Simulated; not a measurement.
**Magnetic state of Er from several starts**

Aim: find out whether Er carries moments, and which collinear order costs least.

Program: an electronic-structure code. Level of theory: PBE with U = 6 eV on Er f; plane-wave spin-polarised DFT, collinear, default PAW files, self-consistent single point. Results are calculated unless marked as measured.

In doubt: a part-filled 4f shell, where there is one, can sit in one of many states, so energies may not be the lowest and differences between runs may mislead.

## Step 1: Set-up

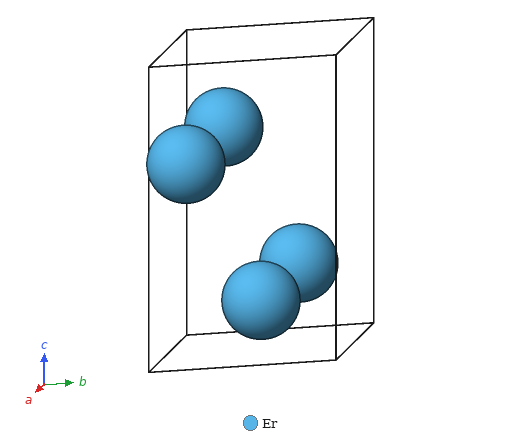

The cell as given, slightly off an axis (erbium blue). 2×1×1 cells are drawn.

## Step 2: Start 1: ferro ++

A self-consistent run from these starting moments shows which magnetic state they lead to.

All moments start parallel, the simplest order.

input.yaml

```yaml
crystal:
  lattice:
    - [3.5588, 0.0, 0.0]
    - [-1.7794, 3.082011207, 0.0]
    - [0.0, 0.0, 5.5874]
  atoms:
    - { symbol: Er, position: [0.3333333333, 0.6666666667, 0.25], spin: 3.0 }
    - { symbol: Er, position: [0.6666666667, 0.3333333333, 0.75], spin: 3.0 }
magnetization:
  spin_polarized: true
kpoints:
  mp_grid: { grid: [12, 12, 6] }
hamiltonian:
  xc: pbe
  hubbard: { sites: [{ species: Er, l: f, u_eff: 6.0 }] }
scf:
  occupations: { method: fermi_dirac, width: 0.15 }
  lower_state_search: "off"
checkpoint:
  write: ground.run
  compress: false
  write_wavefunctions: false
  write_every: 100000
```

Command:

```sh
> dft run input.yaml --threads 2 --pin off --max-ram 5120MiB --backend cpu --events-out ev --progress --plain --runs-dir out
```

Numbers of over 12 decimals in the logs are rounded to 6 here.

Output:

```text
Er: projections on atomic orbitals take those of the free atom [Kr 4d10] 4f12 5s2 5p6 5d0 6s2, of charge +0.00 (hamiltonian.pseudopotentials.projection_atoms); the dataset's partial waves leave at most 1.3e-4 of an orbital's norm unspanned inside its sphere
band count auto-derived: 31, from the close of a first SCF at 30 (N_el = 44.0; filled up to band 22; 30 by the electrons, moments and atoms)
Engine: dft, aarch64-unknown-linux-gnu
Pseudopotentials: kind: paw
Pseudopotential: Er, paw, valence charge 22, recommended cutoff 420 eV (normal), Er.paw
Functional definition: PBE
  parameter kappa = 0.804
  parameter beta = 0.066725
  exchange = pbe_x(kappa = kappa, mu = beta*pi^2/3)
  correlation = pbe_c(beta = beta)
Crystal: 2 atoms, lattice volume = 61.284 Å³
Basis set: ecut = 420 eV, 1177 PW (Γ)
Bands: 30, of which v1, the nominal top of the filled ones, is band 22 counted from 1 (21 counted from 0)
Symmetry: 24 space group operations
Space group: P63/mmc (ITA 194), of the structure as read, at distance tolerance 3.9e-5 Å
Magnetic group: BNS 194.263 (UNI 1493), of the structure as read, at distance tolerance 3.9e-5 Å
k-points: 76 of 864
Non-local potential: Er, projectors of the file, l = 0: 3, l = 1: 2, l = 2: 2, l = 3: 3
PAW form: soft (Blöchl's): semilocal exchange-correlation on the pseudo side does not see the compensation charge
PAW one-centre angular grid: Er, 590 points (default); XC on 64 Gauss nodes
Initial density: superposition of atomic densities (chi_scale 0.1, normalization cell)
Starting moments: Σ|m| = 6 μB on 2 of 2 sites
Initial wavefunctions: pseudopotential atomic-orbital guess
Functional: x = pbe(κ = 0.804, μ = 0.219515), c = pbe(β = 0.066725)
iter 1 solved again at ethr=2.00e-3 eV; its pass at ethr=3.10e-3 eV (dr2=8.81e-1 eV) is discarded
SCF iter   1: F=—  HF=-24164.180253 eV  |F-HF|=—  |Δ(HF+E_count)|=         —  Δρ=4.73e-2 (↑4.73e-2 ↓3.00e-2)  dr2=8.81e-1  dr2_m=6.25e-1  M=4.657 μB ∫|m|=4.657 μB  β_m=0.30  ethr=2.00e-3  ⟨swp⟩=1.0  Hψ=22872  notcnv=0
preconditioner: auto → Kerker (q_TF=auto, 2.582 Å⁻¹)  [metal: Δε(μ)=0.008 eV  Ē_g=10.049 eV  σ=0.150 eV  W_gap=0.01  n_scr=22 (ndim 8)  ℏωp=30.0 eV  f_vac=0.000  D(μ)=19.51/eV (n_scr^D=438)]
spin=Collinear: Kerker preconditioning applied to the charge; magnetization (m = ρ↑ − ρ↓) channel mixes plain (no charge-response kernel on spin).
SCF iter   2: F=—  HF=-24164.873074 eV  |F-HF|=—  |Δ(HF+E_count)|=   6.93e-1  Δρ=1.36e-1 (↑2.65e-2 ↓1.36e-1)  dr2=6.14e0  dr2_m=3.53e0  M=6.200 μB ∫|m|=6.200 μB  β_m=1.00  ethr=2.00e-3  ⟨swp⟩=3.0  Hψ=8626  notcnv=0
SCF iter   3: F=—  HF=-24163.872310 eV  |F-HF|=—  |Δ(HF+E_count)|=    1.00e0  Δρ=5.20e-2 (↑4.32e-2 ↓5.20e-2)  dr2=5.90e-2  dr2_m=1.26e0  M=4.711 μB ∫|m|=4.711 μB  β_m=0.30  ethr=2.00e-3  ⟨swp⟩=2.5  Hψ=10549  notcnv=0
SCF iter   4: F=—  HF=-24164.444125 eV  |F-HF|=—  |Δ(HF+E_count)|=   5.72e-1  Δρ=5.14e-2 (↑3.08e-2 ↓5.14e-2)  dr2=2.19e-1  dr2_m=9.34e-1  M=4.503 μB ∫|m|=4.504 μB  β_m=0.30  ethr=1.34e-4  ⟨swp⟩=2.3  Hψ=7815  notcnv=0
SCF iter   5: F=—  HF=-24165.077385 eV  |F-HF|=—  |Δ(HF+E_count)|=   6.33e-1  Δρ=4.35e-2 (↑2.08e-2 ↓4.35e-2)  dr2=2.26e-1  dr2_m=4.89e-1  M=4.564 μB ∫|m|=4.566 μB  β_m=1.00  ethr=1.34e-4  ⟨swp⟩=2.0  Hψ=8244  notcnv=0
SCF iter   6: F=—  HF=-24166.235771 eV  |F-HF|=—  |Δ(HF+E_count)|=    1.16e0  Δρ=6.82e-2 (↑1.08e-2 ↓6.82e-2)  dr2=1.48e0  dr2_m=4.98e-1  M=4.174 μB ∫|m|=4.213 μB  β_m=0.30  ethr=1.34e-4  ⟨swp⟩=3.1  Hψ=13488  notcnv=0
SCF iter   7: F=—  HF=-24166.228458 eV  |F-HF|=—  |Δ(HF+E_count)|=   7.31e-3  Δρ=3.72e-2 (↑9.54e-3 ↓3.72e-2)  dr2=1.99e-1  dr2_m=2.22e-1  M=4.589 μB ∫|m|=4.628 μB  β_m=1.00  ethr=1.34e-4  ⟨swp⟩=2.7  Hψ=11085  notcnv=0
SCF iter   8: F=—  HF=-24168.375688 eV  |F-HF|=—  |Δ(HF+E_count)|=    2.15e0  Δρ=6.86e-2 (↑2.03e-2 ↓6.86e-2)  dr2=2.03e0  dr2_m=6.17e-1  M=5.398 μB ∫|m|=5.438 μB  β_m=1.00  ethr=1.34e-4  ⟨swp⟩=2.1  Hψ=7375  notcnv=0
SCF iter   9: F=—  HF=-24170.538161 eV  |F-HF|=—  |Δ(HF+E_count)|=    2.16e0  Δρ=9.49e-2 (↑3.79e-2 ↓9.49e-2)  dr2=7.01e0  dr2_m=5.48e-1  M=6.230 μB ∫|m|=6.265 μB  β_m=1.00  ethr=1.34e-4  ⟨swp⟩=2.1  Hψ=7700  notcnv=0
[...]
spin-set hold released at iteration 11 (site moments contracting): the magnetisation degrees of freedom join the quasi-Newton model from the next iteration; the mixer history was flushed
[...]
SCF iter  31: F=—  HF=-24171.940318 eV  |F-HF|=—  |Δ(HF+E_count)|=   4.02e-3  Δρ=9.64e-3 (↑9.29e-4 ↓9.64e-3)  dr2=4.79e-2  dr2_m=1.23e-2  M=4.203 μB ∫|m|=4.373 μB  β_m=0.58  ethr=5.61e-6  ⟨swp⟩=3.3  Hψ=12093  notcnv=0  defer=55
SCF iter  32: F=—  HF=-24171.938940 eV  |F-HF|=—  |Δ(HF+E_count)|=   1.38e-3  Δρ=2.47e-4 (↑3.86e-5 ↓2.47e-4)  dr2=1.82e-5  dr2_m=8.18e-6  M=4.186 μB ∫|m|=4.338 μB  β_m=0.79  ethr=5.61e-6  ⟨swp⟩=3.1  Hψ=11693  notcnv=0  defer=57
SCF iter  33: F=—  HF=-24171.939000 eV  |F-HF|=—  |Δ(HF+E_count)|=   6.00e-5  Δρ=1.83e-4 (↑4.25e-5 ↓1.83e-4)  dr2=1.53e-5  dr2_m=4.18e-6  M=4.184 μB ∫|m|=4.336 μB  β_m=0.89  ethr=4.13e-8  ⟨swp⟩=3.0  Hψ=8931  notcnv=0  defer=57
SCF iter  34: F=—  HF=-24171.939014 eV  |F-HF|=—  |Δ(HF+E_count)|=   1.40e-5  Δρ=8.52e-5 (↑1.60e-5 ↓8.52e-5)  dr2=3.31e-6  dr2_m=8.20e-7  M=4.184 μB ∫|m|=4.335 μB  β_m=0.95  ethr=3.49e-8  ⟨swp⟩=2.2  Hψ=7939  notcnv=0  defer=57
SCF iter  35: F=—  HF=-24171.939016 eV  |F-HF|=—  |Δ(HF+E_count)|=   1.56e-6  Δρ=3.76e-5 (↑2.68e-5 ↓3.76e-5)  dr2=1.61e-6  dr2_m=1.90e-8  M=4.183 μB ∫|m|=4.334 μB  β_m=0.94  ethr=7.52e-9  ⟨swp⟩=2.4  Hψ=7604  notcnv=0  defer=57
SCF iter  36: F=—  HF=-24171.939015 eV  |F-HF|=—  |Δ(HF+E_count)|=   3.29e-7  Δρ=2.39e-5 (↑2.56e-6 ↓2.39e-5)  dr2=2.90e-7  dr2_m=7.48e-8  M=4.184 μB ∫|m|=4.335 μB  β_m=0.97  ethr=3.65e-9  ⟨swp⟩=1.3  Hψ=4931  notcnv=0  defer=57
SCF iter  37: F=-24171.939015 eV  HF=-24171.939015 eV  |F-HF|=1.34e-9  |Δ(HF+E_count)|=   1.42e-8  Δρ=6.66e-7 (↑5.50e-7 ↓6.66e-7)  dr2=7.41e-10  dr2_m=5.44e-11  M=4.184 μB ∫|m|=4.335 μB  ethr=2.27e-10  ⟨swp⟩=5.7  Hψ=20424  notcnv=0
SCF 1, on 30 bands, converged in 37 iterations: F = -24171.939015 eV; the run's SCF on all bands comes behind
  greatest PAW one-centre occupation: 0.999 electrons in one spin orbital (limit 2), on the Er atom at site 1 (counted from 0), in its partial waves of l = 0
The result of the SCF on 30 bands, without forces or a stress, told ahead of the SCF on all bands, whose result is the run's:
SCF converged after 37 iterations
Magnetization: 4.1837 μB (24.0918 up, 19.9082 down)
Absolute magnetization: 4.3134 μB (∫|ρ↑−ρ↓|, with the PAW one-centre terms)
Spin contamination: 0.1086 ħ² per cell (⟨S²⟩ above its minimum at these occupations)
Per-site moments (μB) at R_I (Å): [(2.074728, 1.430516), (2.074728, 1.430516)]
Free energy (F): -24171.939015 eV
Harris-Foulkes:  -24171.939015 eV  (|F-HF|=1.34e-9)
Internal energy: -24171.781786 eV  (E = F + TS)
E sigma→0 (E₀):  -24171.860401 eV
Entropy (-TS):   -0.157229 eV (-78.615 meV/atom)
Fermi energy:    12.586847 eV
--- Per-component energies (eV) ---
  E_band       = 44.247859
  E_kinetic    = 744.042270
  E_local      = -9164.325149  (includes V_loc(G=0)·N_el)
  E_nonlocal   = 1403.132115
  E_hartree    = 3952.174228
  E_xc         = -382.786808
  E_vxc        = -446.339317  (∫ρ·V_xc dr)
  E_hubbard    = 0.574631  (on-site DFT+U / exact-exchange correction)
  E_vhub       = -70.276854  (the Hubbard potential's part of the band-sum identity)
  E_paw        = -14293.530285  (= ΣΔE_a)
  E_vpaw       = -326.334066  (= ΣTr[D̂ρ^β])
  E_aug_tail   = 0.000001  (compensation charges beyond the density's cutoff)
  E_ewald      = -6431.062788
  E_smearing   = -0.157229  (= −TS)
  E_closure    = -0.000000  (closes the sum)
  Σ components = -24171.939015   (vs F -24171.939015, Δ=0.00e0)
--- Band table (eV; the first three rows and the last of 152) ---
  k-point 0 ↑: bands = [... 18 lower, 10.1406, 10.1406, 10.1923, 10.2666, 10.2751, 11.0290, 14.0986, 15.5555, ... 4 higher]
  k-point 1 ↑: bands = [... 18 lower, 10.1367, 10.1367, 10.1931, 10.2671, 10.2745, 10.8064, 14.0495, 15.4245, ... 4 higher]
  k-point 2 ↑: bands = [... 18 lower, 10.1240, 10.1240, 10.1415, 10.1835, 10.2687, 10.2729, 14.1719, 15.3001, ... 4 higher]
  k-point 75 ↓: bands = [... 18 lower, 12.8607, 12.8607, 12.9159, 12.9159, 13.9572, 13.9572, 17.0320, 17.0320, ... 4 higher]
Bands: 31, of which v1, the nominal top of the filled ones, is band 22 counted from 1 (21 counted from 0)
Initial density: handed on by an earlier stage of this run
Starting moments: Σ|m| = 6 μB on 2 of 2 sites; this step starts from the density that it was given
iter 1 solved again at ethr=1.17e-8 eV; its pass at ethr=3.10e-3 eV (dr2=5.14e-6 eV) is discarded
SCF iter   1: F=—  HF=-24171.939015 eV  |F-HF|=—  |Δ(HF+E_count)|=         —  Δρ=6.63e-7 (↑6.09e-7 ↓6.63e-7)  dr2=8.29e-10  dr2_m=6.83e-11  M=4.184 μB ∫|m|=4.335 μB  β_m=0.30  ethr=1.17e-8  ⟨swp⟩=5.4  Hψ=39857  notcnv=0
preconditioner: auto → Kerker (q_TF=auto, 2.582 Å⁻¹)  [metal: Δε(μ)=0.002 eV  Ē_g=11.440 eV  σ=0.150 eV  W_gap=0.00  n_scr=22 (ndim 8)  ℏωp=30.0 eV  f_vac=0.000  D(μ)=2.00/eV (n_scr^D=22)]
spin=Collinear: Kerker preconditioning applied to the charge; magnetization (m = ρ↑ − ρ↓) channel mixes plain (no charge-response kernel on spin).
SCF iter   2: F=-24171.939015 eV  HF=-24171.939015 eV  |F-HF|=5.20e-10  |Δ(HF+E_count)|=   1.51e-7  Δρ=8.55e-7 (↑7.04e-7 ↓8.55e-7)  dr2=1.59e-9  dr2_m=2.17e-11  M=4.184 μB ∫|m|=4.335 μB  ethr=1.88e-12  ⟨swp⟩=9.0  Hψ=24361  notcnv=0
SCF 2 converged in 2 iterations: F = -24171.939015 eV  dr2 = 1.59e-9
SCF converged after 39 iterations (37 of them on 30 bands)
Magnetization: 4.1837 μB (24.0918 up, 19.9082 down)
Absolute magnetization: 4.3134 μB (∫|ρ↑−ρ↓|, with the PAW one-centre terms)
Spin contamination: 0.1086 ħ² per cell (⟨S²⟩ above its minimum at these occupations)
Per-site moments (μB) at R_I (Å): [(2.074731, 1.430516), (2.074731, 1.430516)]
Free energy (F): -24171.939015 eV
Harris-Foulkes:  -24171.939015 eV  (|F-HF|=5.20e-10)
Internal energy: -24171.781784 eV  (E = F + TS)
E sigma→0 (E₀):  -24171.860399 eV
Entropy (-TS):   -0.157232 eV (-78.616 meV/atom)
Fermi energy:    12.586851 eV
--- Per-component energies (eV) ---
  E_band       = 44.248765
  E_kinetic    = 744.042479
  E_local      = -9164.320571  (includes V_loc(G=0)·N_el)
  E_nonlocal   = 1403.132088
  E_hartree    = 3952.170359
  E_xc         = -382.786914
  E_vxc        = -446.339460  (∫ρ·V_xc dr)
  E_hubbard    = 0.574655  (on-site DFT+U / exact-exchange correction)
  E_vhub       = -70.276834  (the Hubbard potential's part of the band-sum identity)
  E_paw        = -14293.531093  (= ΣΔE_a)
  E_vpaw       = -326.333856  (= ΣTr[D̂ρ^β])
  E_aug_tail   = 0.000001  (compensation charges beyond the density's cutoff)
  E_ewald      = -6431.062788
  E_smearing   = -0.157232  (= −TS)
  E_closure    = 0.000000  (closes the sum)
  Σ components = -24171.939015   (vs F -24171.939015, Δ=0.00e0)
--- Band table (eV; the first three rows and the last of 152) ---
  k-point 0 ↑: bands = [... 18 lower, 10.1406, 10.1406, 10.1924, 10.2666, 10.2751, 11.0290, 14.0986, 15.5555, ... 5 higher]
  k-point 1 ↑: bands = [... 18 lower, 10.1367, 10.1367, 10.1931, 10.2672, 10.2745, 10.8064, 14.0495, 15.4245, ... 5 higher]
  k-point 2 ↑: bands = [... 18 lower, 10.1240, 10.1240, 10.1415, 10.1835, 10.2687, 10.2730, 14.1719, 15.3001, ... 5 higher]
  k-point 75 ↓: bands = [... 18 lower, 12.8607, 12.8607, 12.9159, 12.9159, 13.9572, 13.9572, 17.0320, 17.0320, ... 5 higher]
Occupation matrices written to <dir>
```

Wall time 30 s (2 threads of Arm Neoverse V2, shared host); peak memory 0.5 GiB; 58 s of CPU time.

The column dr2 measures how far the density is from self-consistency, as an energy; F and HF (Harris–Foulkes) agree once it is small.

Site moment by atom:

| atom | site moment (μB) |
| --- | --- |
| Er1 | 2.07 |
| Er2 | 2.07 |

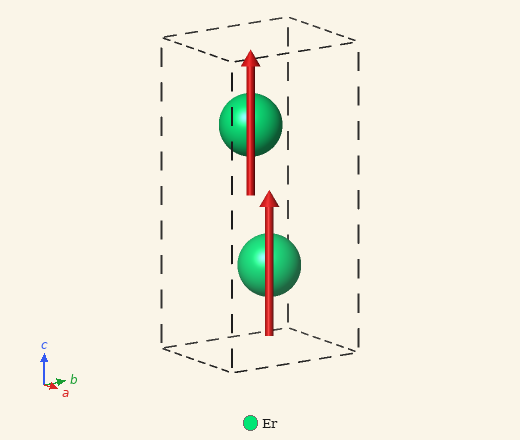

Site moment as arrows, the longest 2.07 μB. Up and down stand for the sign. Arrows give size and sign along the axis of quantisation, drawn up and down the page.

The run ends ferromagnetic, with moments up to 2.07 μB.

## Step 3: Run 2 (antiferro +−)

Now an order with opposed moments, at the same cutoff and smearing.

input.yaml: that of step 2 with these lines changed.

```diff
@@ -7,3 +7,3 @@
     - { symbol: Er, position: [0.3333333333, 0.6666666667, 0.25], spin: 3.0 }
-    - { symbol: Er, position: [0.6666666667, 0.3333333333, 0.75], spin: 3.0 }
+    - { symbol: Er, position: [0.6666666667, 0.3333333333, 0.75], spin: -3.0 }
 magnetization:
```

Output:

```text
[...]
Crystal: 2 atoms, lattice volume = 61.284 Å³
Basis set: ecut = 420 eV, 1177 PW (Γ)
Bands: 30, of which v1, the nominal top of the filled ones, is band 22 counted from 1 (21 counted from 0)
Symmetry: 12 space group operations
[...]
k-points: 76 of 864 (time reversal used)
[...]
Starting moments: Σ|m| = 6 μB on 2 of 2 sites
Starting magnetic order: antiferromagnet; an inversion exchanges its spin sublattices: spin-degenerate at every k-point
[...]
SCF iter  22: F=-24171.940277 eV  HF=-24171.940277 eV  |F-HF|=3.57e-9  |Δ(HF+E_count)|=   6.88e-8  Δρ=4.53e-6 (↑4.53e-6 ↓2.06e-6)  dr2=2.00e-8  dr2_m=2.96e-9  M=0.000 μB ∫|m|=4.311 μB  ethr=2.27e-10  ⟨swp⟩=5.9  Hψ=17675  notcnv=0
SCF 1, on 30 bands, converged in 22 iterations: F = -24171.940277 eV; the run's SCF on all bands comes behind
[...]
SCF converged after 22 iterations
Magnetization: 0.0001 μB (22.0001 up, 21.9999 down)
Absolute magnetization: 4.2904 μB (∫|ρ↑−ρ↓|, with the PAW one-centre terms)
[...]
Per-site moments (μB) at R_I (Å): [(2.088999, 1.430516), (-2.088938, 1.430516)]
Free energy (F): -24171.940277 eV
[...]
Internal energy: -24171.782047 eV  (E = F + TS)
E sigma→0 (E₀):  -24171.861162 eV
Entropy (-TS):   -0.158230 eV (-79.115 meV/atom)
Fermi energy:    12.581834 eV
[...]
--- Band table (eV; the first three rows and the last of 152) ---
  k-point 0 ↑: bands = [... 18 lower, 11.1442, 11.3305, 11.5107, 11.7497, 14.2665, 15.6205, 15.6205, 16.1156, ... 4 higher]
  k-point 1 ↑: bands = [... 18 lower, 11.1456, 11.3008, 11.5106, 11.7451, 14.1882, 15.5004, 15.5004, 15.8833, ... 4 higher]
  k-point 2 ↑: bands = [... 18 lower, 11.1483, 11.2877, 11.5106, 11.7309, 14.2527, 15.3137, 15.4033, 15.4033, ... 4 higher]
  k-point 75 ↓: bands = [... 18 lower, 11.5475, 11.8700, 12.7837, 12.7857, 12.8172, 12.8525, 13.8367, 13.9871, ... 4 higher]
Bands: 31, of which v1, the nominal top of the filled ones, is band 22 counted from 1 (21 counted from 0)
[...]
SCF iter   2: F=-24171.940277 eV  HF=-24171.940277 eV  |F-HF|=1.02e-9  |Δ(HF+E_count)|=   7.75e-7  Δρ=3.20e-6 (↑3.20e-6 ↓1.72e-6)  dr2=1.10e-8  dr2_m=1.81e-9  M=0.000 μB ∫|m|=4.311 μB  ethr=4.24e-11  ⟨swp⟩=8.5  Hψ=22774  notcnv=0
SCF 2 converged in 2 iterations: F = -24171.940277 eV  dr2 = 1.10e-8
SCF converged after 24 iterations (22 of them on 30 bands)
Magnetization: 0.0001 μB (22.0001 up, 21.9999 down)
Absolute magnetization: 4.2904 μB (∫|ρ↑−ρ↓|, with the PAW one-centre terms)
[...]
Per-site moments (μB) at R_I (Å): [(2.088993, 1.430516), (-2.088944, 1.430516)]
Free energy (F): -24171.940277 eV
[...]
Internal energy: -24171.782047 eV  (E = F + TS)
E sigma→0 (E₀):  -24171.861162 eV
Entropy (-TS):   -0.158230 eV (-79.115 meV/atom)
Fermi energy:    12.581835 eV
[...]
--- Band table (eV; the first three rows and the last of 152) ---
  k-point 0 ↑: bands = [... 18 lower, 11.1443, 11.3306, 11.5107, 11.7497, 14.2665, 15.6205, 15.6205, 16.1156, ... 5 higher]
  k-point 1 ↑: bands = [... 18 lower, 11.1457, 11.3008, 11.5107, 11.7451, 14.1882, 15.5004, 15.5004, 15.8833, ... 5 higher]
  k-point 2 ↑: bands = [... 18 lower, 11.1483, 11.2877, 11.5107, 11.7309, 14.2527, 15.3137, 15.4033, 15.4033, ... 5 higher]
  k-point 75 ↓: bands = [... 18 lower, 11.5475, 11.8700, 12.7837, 12.7857, 12.8171, 12.8525, 13.8367, 13.9871, ... 5 higher]
Occupation matrices written to <dir>
```

Run time: 38 s. Hardware: 2 threads; peak memory 0.5 GiB.

Site moment by atom:

| atom | site moment (μB) |
| --- | --- |
| Er1 | 2.09 |
| Er2 | -2.09 |

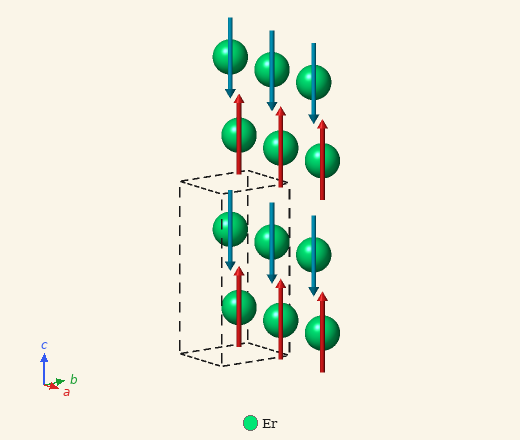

Site moment as arrows, the longest 2.09 μB. Up and down stand for the sign. Arrows give size and sign along the axis of quantisation, drawn up and down the page. The two directions have two colours. 3×1×2 cells are drawn.

The run ends antiferromagnetic, with moments up to 2.09 μB, 0.631 meV an atom below the first run in free energy.

(Part 1 of 2 ends here.)

[Logs and program files are shortened in this print: banners, set-up blocks, solver, clock and traceback lines can be left out without a mark of their own.]

[Logs are printed without paths, hosts, clocks, repeated set-up lines and the standing remarks that a program may print on its own settings, such as how far it seeks lower states.]

[Hosts, paths, dates, database ids (printed as entryN), source tags and the programs' standing remarks are cut or masked in the printed files.]

[Where a cell is said to come from a database of computed structures, the database is the Materials Project.]
